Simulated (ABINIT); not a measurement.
# A GW run on CsGeCl3 (R3m) in ABINIT, with inputs changed

What do changed inputs do to GW on CsGeCl3 (R3m)?

Calculated with ABINIT 10.8.3; LDA and many-body steps on it, plane waves.

## Step 1: Set-up

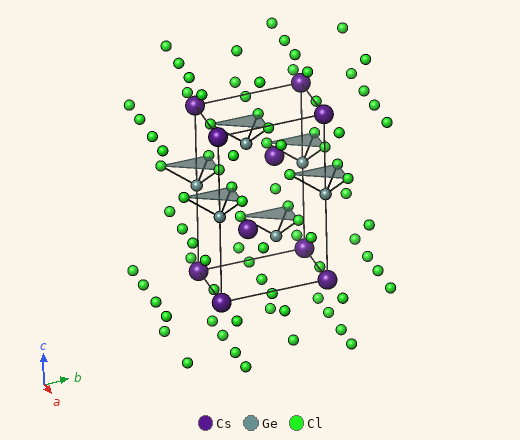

The starting structure, seen slightly off an axis (caesium purple, germanium teal, chlorine green). This picture shows the conventional cell, with its axes. Some periodic images of atoms are drawn too.

The cell and positions are those that the Materials Project relaxed with its own functionals (PBE, PBE+U or r2SCAN), kept fixed. Spin-orbit coupling is left out unless a step names it.

## Step 2: Screening, 2×2×2 mesh, 126 bands, screening to 108.8 eV

This step: ABINIT 10.8.3; RPA screening on LDA, plane waves, norm-conserving pseudopotentials.

The RPA dielectric matrix is built and inverted for each q.

run.abi

```
acell 3*1.0 Angstrom
rprim 
  3.846816390705 2.220960478697 3.178300533600
  -3.846816390705 2.220960478697 3.178300533600
  0.000000000000 -4.441920957394 3.178300533600
ntypat 3
znucl 55 32 17
natom 5
typat 1 2 3 3 3
xred 
  0.998403350000 0.998403350000 0.998403350000
  0.515533150000 0.515533150000 0.515533150000
  0.496712670000 0.496712670000 0.948638170000
  0.496712670000 0.948638170000 0.496712670000
  0.948638170000 0.496712670000 0.496712670000
pp_dirpath "pseudos"
pseudos "Cs.upf, Ge.upf, Cl.upf"
ecut 56
ngkpt 2 2 2
nshiftk 1
shiftk 0 0 0
kptopt 1
chksymbreak 0
istwfk *1
occopt 1
irdwfk 1
optdriver 3
nband 126
ecuteps 4
inclvkb 2
awtr 1
symchi 1
indata_prefix "in"
outdata_prefix "out"
tmpdata_prefix "tmp"
```

Started as:

```sh
> OMP_NUM_THREADS=1 mpirun -n 8 abinit run.abi > log
```

Log:

```text
.Version 10.8.3 of ABINIT. v10.8.2 released Aug 2026.

 Symmetries : space group R3 m (#160); Bravais hR (rhombohedral)
[... echo of the input left out ...]
== DATASET  1 ==================================================================
-   mpi_nproc: 8, omp_nthreads: 1 (-1 if OMP is not activated)

--- !DatasetInfo
iteration_state: {dtset: 1, }
dimensions: {natom: 5, nkpt: 4, mband: 126, nsppol: 1, nspinor: 1, nspden: 1, mpw: 22041, }
cutoff_energies: {ecut:  56.0, pawecutdg:  -1.0, }
electrons: {nelect:   5.20000000E+01, charge:   0.00000000E+00, occopt:   1.00000000E+00, tsmear:   1.00000000E-02, }

 SCREENING: Calculation of the susceptibility and dielectric matrices

 Based on a program developped by R.W. Godby, V. Olevano, G. Onida, and L. Reining.
 Incorporated in ABINIT by V. Olevano, G.-M. Rignanese, and M. Torrent.
.Using double precision arithmetic ; gwpc =  8

[... cell and pseudopotentials left out ...]
--------------------------------------------------------------------------------

 ==== K-mesh for the wavefunctions ====
 Number of points in the irreducible wedge :     4
[... list of points left out ...]
 Together with  6 symmetry operations and time-reversal symmetry
 yields     8 points in the full Brillouin Zone.

 ==== Q-mesh for the screening function ====
 Number of points in the irreducible wedge :     4
[... list of points left out ...]
 Together with  6 symmetry operations and time-reversal symmetry
 yields     8 points in the full Brillouin Zone.

 setmesh: FFT mesh size selected  =    45x   45x   45
          total number of points  =        91125

 vcoul_init : cutoff-mode = AUXILIARY_FUNCTION
 q-points for optical limit:   1
     1)      0.000010    0.000020    0.000030

- screening: taking advantage of time-reversal symmetry
- Maximum band index for partially occupied states nbvw = 26
- Remaining bands to be divided among processors   nbcw = 100
- Number of bands treated by each node ~12

 Number of electrons calculated from density =   52.0000; Expected =   52.0000
 average of density, n =  0.047295
 r_s =    1.7154
 omega_plasma =   20.9780 [eV]

 calculating chi0 at frequencies [eV] :
  1    0.000000E+00    0.000000E+00
  2    0.000000E+00    2.097803E+01

--------------------------------------------------------------------------------
  q-point number  1        q = ( 0.000000, 0.000000, 0.000000) [r.l.u.]
--------------------------------------------------------------------------------
[... chi0 elements left out ...]
 For q-point:  0.000010 0.000020 0.000030
  dielectric constant =   5.9581
  dielectric constant without local fields =   7.2278

  Average fulfillment of the sum rule on Im[epsilon] for q-point    1 :     45.28  [%]
[... wings left out ...]
  q-point number  2        q = ( 0.500000, 0.000000, 0.000000) [r.l.u.]
--------------------------------------------------------------------------------
[... chi0 elements left out ...]
  Average fulfillment of the sum rule on Im[epsilon] for q-point    2 :     50.55  [%]

 [... 2 further q-points ...]
```

Run time: 42 s. Hardware: 8 MPI ranks of Arm Neoverse V1, shared host; peak memory 4.5 GiB; 5.5 min of CPU time.

Numbers from this step:

```
ε∞ with local fields, on this mesh, along the program's q direction : 5.958
the same without local fields                                       : 7.228
plasma frequency                                                    : 20.98 eV
plane waves in the screening matrix                                 : 437
```

Local fields lower ε∞ by 18 %. On a Γ-centred mesh this coarse the value itself is usually too large, while a short band sum pulls it down.

## Step 3: Base

The self-energy is evaluated for the states that the input lists, and the levels follow from it, in one-shot runs by the linearised quasiparticle equation.

This step: G0W0 on LDA, plane waves, norm-conserving pseudopotentials.

Edit run.abi of step 2 so:

```diff
@@ -26,8 +26,17 @@
 irdwfk 1
-optdriver 3
+optdriver 4
 nband 126
+gwcalctyp 0
+ecutsigx 56
+symsigma 1
+nkptgw 2
+kptgw 
+  0.5000000000 0.5000000000 0.5000000000
+  0.0000000000 0.0000000000 0.0000000000
+bdgw 
+  25 28
+  24 29
 ecuteps 4
-inclvkb 2
-awtr 1
-symchi 1
+irdscr 1
+ppmodel 1
 indata_prefix "in"
```

Log:

```text
.Version 10.8.3 of ABINIT. v10.8.2 released Aug 2026.

 Symmetries : space group R3 m (#160); Bravais hR (rhombohedral)
[... echo of the input left out ...]
== DATASET  1 ==================================================================
-   mpi_nproc: 8, omp_nthreads: 1 (-1 if OMP is not activated)

--- !DatasetInfo
iteration_state: {dtset: 1, }
dimensions: {natom: 5, nkpt: 4, mband: 126, nsppol: 1, nspinor: 1, nspden: 1, mpw: 22041, }
cutoff_energies: {ecut:  56.0, pawecutdg:  -1.0, }
electrons: {nelect:   5.20000000E+01, charge:   0.00000000E+00, occopt:   1.00000000E+00, tsmear:   1.00000000E-02, }

 SIGMA: Calculation of the GW corrections

 Based on a program developped by R.W. Godby, V. Olevano, G. Onida, and L. Reining.
 Incorporated in ABINIT by V. Olevano, G.-M. Rignanese, and M. Torrent.
.Using double precision arithmetic ; gwpc =  8

[... cell and pseudopotentials left out ...]
--------------------------------------------------------------------------------

 ==== K-mesh for the wavefunctions ====
 Number of points in the irreducible wedge :     4
[... list of points left out ...]
 Together with  6 symmetry operations and time-reversal symmetry
 yields     8 points in the full Brillouin Zone.

 ==== Q-mesh for screening function ====
 Number of points in the irreducible wedge :     4
[... list of points left out ...]
 Together with  6 symmetry operations and time-reversal symmetry
 yields     8 points in the full Brillouin Zone.

 vcoul_init : cutoff-mode = AUXILIARY_FUNCTION
 q-points for optical limit:   1
     1)      0.000010    0.000020    0.000030
 setmesh: FFT mesh size selected  =    72x   72x   72
          total number of points  =       373248

 Number of electrons calculated from density =   52.0000; Expected =   52.0000
 average of density, n =  0.047295
 r_s =    1.7154
 omega_plasma =   20.9780 [eV]

 === KS Band Gaps ===
  >>>> For spin  1
   Minimum direct gap =   1.9771 [eV], located at k-point      :   0.5000  0.5000  0.5000
   Fundamental gap    =   1.9771 [eV], Top of valence bands at :   0.5000  0.5000  0.5000
                                       Bottom of conduction at :   0.5000  0.5000  0.5000
 SIGMA fundamental parameters:
 PLASMON POLE MODEL  1
 number of plane-waves for SigmaX                22041
 number of plane-waves for SigmaC and W            437
 number of plane-waves for wavefunctions         22041
 number of bands                                   126
 number of independent spin polarizations            1
 number of spinorial components                      1
 number of k-points in IBZ                           4
 number of q-points in IBZ                           4
 number of symmetry operations                       6
 number of k-points in BZ                            8
 number of q-points in BZ                            8
 number of frequencies for dSigma/dE                 9
 frequency step for dSigma/dE [eV]                0.25
 number of omega for Sigma on real axis              0
 max omega for Sigma on real axis  [eV]           0.00
 zcut for avoiding poles [eV]                     0.10

 EPSILON^-1 parameters (SCR file):
 dimension of the eps^-1 matrix on file            437
 dimension of the eps^-1 matrix used               437
 number of plane-waves for wavefunctions         22041
 number of bands                                   126
 number of q-points in IBZ                           4
 number of frequencies                               2
 number of real frequencies                          1
 number of imag frequencies                          1

 matrix elements of self-energy operator (all in [eV])

 Perturbative Calculation

--- !SelfEnergy_ee
iteration_state: {dtset: 1, }
kpoint     : [   0.500,    0.500,    0.500, ]
spin       : 1
KS_gap     :    1.977
QP_gap     :    3.613
Delta_QP_KS:    1.636
data: !SigmaeeData |
     Band     E0 <VxcDFT>   SigX SigC(E0)      Z dSigC/dE  Sig(E)    E-E0       E
       25  -0.190 -14.219 -18.514   3.175   0.773  -0.293 -15.085  -0.867  -1.057
       26   1.959 -14.764 -16.833   1.726   0.790  -0.266 -15.034  -0.271   1.688
       27   3.936 -11.282  -6.604  -2.992   0.810  -0.235  -9.917   1.365   5.301
       28   3.936 -11.282  -6.604  -2.992   0.810  -0.235  -9.917   1.365   5.301

--- !SelfEnergy_ee
iteration_state: {dtset: 1, }
kpoint     : [   0.000,    0.000,    0.000, ]
spin       : 1
KS_gap     :    5.520
QP_gap     :    7.209
Delta_QP_KS:    1.689
data: !SigmaeeData |
     Band     E0 <VxcDFT>   SigX SigC(E0)      Z dSigC/dE  Sig(E)    E-E0       E
       24  -0.526 -14.055 -18.275   3.127   0.774  -0.292 -14.901  -0.846  -1.372
       25  -0.526 -14.055 -18.275   3.127   0.774  -0.292 -14.901  -0.846  -1.372
       26  -0.340 -13.977 -17.781   2.836   0.776  -0.289 -14.728  -0.751  -1.091
       27   5.180  -7.348  -3.022  -3.210   0.840  -0.190  -6.410   0.938   6.118
       28   6.059  -7.267  -2.987  -3.091   0.842  -0.188  -6.266   1.001   7.060
       29   6.059  -7.267  -2.987  -3.091   0.842  -0.188  -6.266   1.001   7.060

== END DATASET(S) ==============================================================
================================================================================

 -outvars: echo values of variables after computation  --------
           etotal      0.0000000000E+00
            nband         126
             nkpt           4
          spgroup         160
 [... the other variables as echoed above ...]

 Calculation completed.
```

It took 13 s on 8 MPI ranks; peak memory 3 GiB.

This step gave:

| Quantity | Value |
| --- | --- |
| G0W0 gap on the points computed | 3.613 eV |
| starting gap on the mesh | 1.977 eV |
| k of the valence top | 0.5, 0.5, 0.5 |
| k of the conduction bottom | 0.5, 0.5, 0.5 |
| Z at the valence top | 0.79 |
| Z at the conduction bottom | 0.81 |
| least direct G0W0 gap on the computed points | 3.613 eV |

The gap on the mesh goes from 1.98 eV to 3.61 eV, a correction of +1.64 eV.

## Step 4: No symmetry in the self-energy

Edit run.abi of step 3 so:

```diff
@@ -30,3 +30,3 @@
 ecutsigx 56
-symsigma 1
+symsigma 0
 nkptgw 2
```

Log:

```text
.Version 10.8.3 of ABINIT. v10.8.2 released Aug 2026.

 Symmetries : space group R3 m (#160); Bravais hR (rhombohedral)
[... echo of the input left out ...]
== DATASET  1 ==================================================================
-   mpi_nproc: 8, omp_nthreads: 1 (-1 if OMP is not activated)

--- !DatasetInfo
iteration_state: {dtset: 1, }
dimensions: {natom: 5, nkpt: 4, mband: 126, nsppol: 1, nspinor: 1, nspden: 1, mpw: 22041, }
cutoff_energies: {ecut:  56.0, pawecutdg:  -1.0, }
electrons: {nelect:   5.20000000E+01, charge:   0.00000000E+00, occopt:   1.00000000E+00, tsmear:   1.00000000E-02, }

 SIGMA: Calculation of the GW corrections

 Based on a program developped by R.W. Godby, V. Olevano, G. Onida, and L. Reining.
 Incorporated in ABINIT by V. Olevano, G.-M. Rignanese, and M. Torrent.
.Using double precision arithmetic ; gwpc =  8

[... cell and pseudopotentials left out ...]
--------------------------------------------------------------------------------

 ==== K-mesh for the wavefunctions ====
 Number of points in the irreducible wedge :     4
[... list of points left out ...]
 Together with  6 symmetry operations and time-reversal symmetry
 yields     8 points in the full Brillouin Zone.

 ==== Q-mesh for screening function ====
 Number of points in the irreducible wedge :     4
[... list of points left out ...]
 Together with  6 symmetry operations and time-reversal symmetry
 yields     8 points in the full Brillouin Zone.

 vcoul_init : cutoff-mode = AUXILIARY_FUNCTION
 q-points for optical limit:   1
     1)      0.000010    0.000020    0.000030
 setmesh: FFT mesh size selected  =    72x   72x   72
          total number of points  =       373248

 Number of electrons calculated from density =   52.0000; Expected =   52.0000
[...]
number of omega for Sigma on real axis              0
 max omega for Sigma on real axis  [eV]           0.00
 zcut for avoiding poles [eV]                     0.10

 EPSILON^-1 parameters (SCR file):
 dimension of the eps^-1 matrix on file            437
 dimension of the eps^-1 matrix used               437
 number of plane-waves for wavefunctions         22041
 number of bands                                   126
 number of q-points in IBZ                           4
 number of frequencies                               2
 number of real frequencies                          1
 number of imag frequencies                          1

 matrix elements of self-energy operator (all in [eV])

 Perturbative Calculation

--- !SelfEnergy_ee
iteration_state: {dtset: 1, }
kpoint     : [   0.500,    0.500,    0.500, ]
spin       : 1
KS_gap     :    1.977
QP_gap     :    3.613
Delta_QP_KS:    1.636
data: !SigmaeeData |
     Band     E0 <VxcDFT>   SigX SigC(E0)      Z dSigC/dE  Sig(E)    E-E0       E
       25  -0.190 -14.219 -18.514   3.175   0.773  -0.293 -15.085  -0.867  -1.057
       26   1.959 -14.764 -16.833   1.726   0.790  -0.266 -15.034  -0.271   1.688
       27   3.936 -11.282  -6.604  -2.992   0.810  -0.235  -9.917   1.365   5.301
[...]
--- !SelfEnergy_ee
iteration_state: {dtset: 1, }
kpoint     : [   0.000,    0.000,    0.000, ]
spin       : 1
KS_gap     :    5.520
QP_gap     :    7.209
Delta_QP_KS:    1.689
data: !SigmaeeData |
     Band     E0 <VxcDFT>   SigX SigC(E0)      Z dSigC/dE  Sig(E)    E-E0       E
[...]
28   6.059  -7.267  -2.987  -3.091   0.842  -0.188  -6.266   1.001   7.060
       29   6.059  -7.267  -2.987  -3.091   0.842  -0.188  -6.266   1.001   7.060

== END DATASET(S) ==============================================================
================================================================================

 -outvars: echo values of variables after computation  --------
           etotal      0.0000000000E+00
            nband         126
             nkpt           4
          spgroup         160
 [... the other variables as echoed above ...]

 Calculation completed.
```

Run time: 20 s. Hardware: 8 MPI ranks; peak memory 2.5 GiB; 2.7 min of CPU time.

This step gave:

| Property | Result |
| --- | --- |
| G0W0 gap on the points computed | 3.613 eV |
| starting gap on the mesh | 1.977 eV |
| k of the valence top | 0.5, 0.5, 0.5 |
| k of the conduction bottom | 0.5, 0.5, 0.5 |
| Z at the valence top | 0.79 |
| Z at the conduction bottom | 0.81 |
| least direct G0W0 gap on the computed points | 3.613 eV |

Against G0W0 in ABINIT (2×2×2 mesh, 126 bands, screening to 108.8 eV, Godby-Needs plasmon pole), the gap moves by +0.000 eV.

## Step 5: Scissors in G

Edit run.abi of step 4 so:

```diff
@@ -30,3 +30,3 @@
 ecutsigx 56
-symsigma 0
+symsigma 1
 nkptgw 2
@@ -41,2 +41,3 @@
 ppmodel 1
+mbpt_sciss 1.0 eV
 indata_prefix "in"
```

Log:

```text
.Version 10.8.3 of ABINIT. v10.8.2 released Aug 2026.

 Symmetries : space group R3 m (#160); Bravais hR (rhombohedral)
[... echo of the input left out ...]
== DATASET  1 ==================================================================
-   mpi_nproc: 8, omp_nthreads: 1 (-1 if OMP is not activated)

--- !DatasetInfo
iteration_state: {dtset: 1, }
dimensions: {natom: 5, nkpt: 4, mband: 126, nsppol: 1, nspinor: 1, nspden: 1, mpw: 22041, }
cutoff_energies: {ecut:  56.0, pawecutdg:  -1.0, }
electrons: {nelect:   5.20000000E+01, charge:   0.00000000E+00, occopt:   1.00000000E+00, tsmear:   1.00000000E-02, }

 SIGMA: Calculation of the GW corrections

 Based on a program developped by R.W. Godby, V. Olevano, G. Onida, and L. Reining.
 Incorporated in ABINIT by V. Olevano, G.-M. Rignanese, and M. Torrent.
.Using double precision arithmetic ; gwpc =  8

[... cell and pseudopotentials left out ...]
--------------------------------------------------------------------------------

 ==== K-mesh for the wavefunctions ====
 Number of points in the irreducible wedge :     4
[... list of points left out ...]
 Together with  6 symmetry operations and time-reversal symmetry
 yields     8 points in the full Brillouin Zone.

 ==== Q-mesh for screening function ====
 Number of points in the irreducible wedge :     4
[... list of points left out ...]
 Together with  6 symmetry operations and time-reversal symmetry
 yields     8 points in the full Brillouin Zone.

 vcoul_init : cutoff-mode = AUXILIARY_FUNCTION
 q-points for optical limit:   1
     1)      0.000010    0.000020    0.000030
 setmesh: FFT mesh size selected  =    72x   72x   72
          total number of points  =       373248

 Number of electrons calculated from density =   52.0000; Expected =   52.0000
[...]
max omega for Sigma on real axis  [eV]           0.00
 zcut for avoiding poles [eV]                     0.10
 scissor energy [eV]                              1.00

 EPSILON^-1 parameters (SCR file):
 dimension of the eps^-1 matrix on file            437
 dimension of the eps^-1 matrix used               437
 number of plane-waves for wavefunctions         22041
 number of bands                                   126
 number of q-points in IBZ                           4
 number of frequencies                               2
 number of real frequencies                          1
 number of imag frequencies                          1

 matrix elements of self-energy operator (all in [eV])

 Perturbative Calculation

--- !SelfEnergy_ee
iteration_state: {dtset: 1, }
kpoint     : [   0.500,    0.500,    0.500, ]
spin       : 1
KS_gap     :    1.977
QP_gap     :    3.721
Delta_QP_KS:    1.744
data: !SigmaeeData |
     Band     E0 <VxcDFT>   SigX SigC(E0)      Z dSigC/dE  Sig(E)    E-E0       E
       25  -0.190 -14.219 -18.514   3.219   0.775  -0.291 -15.053  -0.834  -1.025
       26   1.959 -14.764 -16.833   1.794   0.793  -0.262 -14.981  -0.218   1.741
       27   3.936 -11.282  -6.604  -3.030   0.812  -0.232  -9.756   1.526   5.462
[...]
--- !SelfEnergy_ee
iteration_state: {dtset: 1, }
kpoint     : [   0.000,    0.000,    0.000, ]
spin       : 1
KS_gap     :    5.520
QP_gap     :    7.322
Delta_QP_KS:    1.802
data: !SigmaeeData |
     Band     E0 <VxcDFT>   SigX SigC(E0)      Z dSigC/dE  Sig(E)    E-E0       E
[...]
28   6.059  -7.267  -2.987  -3.104   0.842  -0.187  -6.118   1.149   7.208
       29   6.059  -7.267  -2.987  -3.104   0.842  -0.187  -6.118   1.149   7.208

== END DATASET(S) ==============================================================
================================================================================

 -outvars: echo values of variables after computation  --------
           etotal      0.0000000000E+00
            nband         126
             nkpt           4
          spgroup         160
 [... the other variables as echoed above ...]

 Calculation completed.
```

The job ended after 13 s (8 MPI ranks; peak memory 3 GiB; 1.7 min of CPU time).

This step gave:

```
G0W0 gap on the points computed              : 3.721 eV
starting gap on the mesh                     : 1.977 eV
k of the valence top                         : 0.5, 0.5, 0.5
k of the conduction bottom                   : 0.5, 0.5, 0.5
Z at the valence top                         : 0.793
Z at the conduction bottom                   : 0.812
least direct G0W0 gap on the computed points : 3.721 eV
```

(Part 1 of 2 ends here.)

[Paths, hosts, dates, memory and timing lines, banners, echoed tables and standing remarks are left out of the program output.]

[Logs are printed without paths, hosts, clocks, repeated set-up lines and the standing remarks that a program may print on its own settings, such as how far it seeks lower states.]

[Runs of the session that timed out or met a known fault of the program may be left out.]

[Hosts, paths, dates, database ids (printed as entryN), source tags and the programs' standing remarks are cut or masked in the printed files.]

[G0W0 gaps are taken among the corrected bands and points alone; a level outside them can change the order at an edge.]

[Where the unnamed code stands beside ABINIT at settings called matched, ABINIT's density can come from a denser mesh and the files from another edition; pairs whose starting gaps differed by over 0.03 eV were left out, so agreement reads better than it is.]
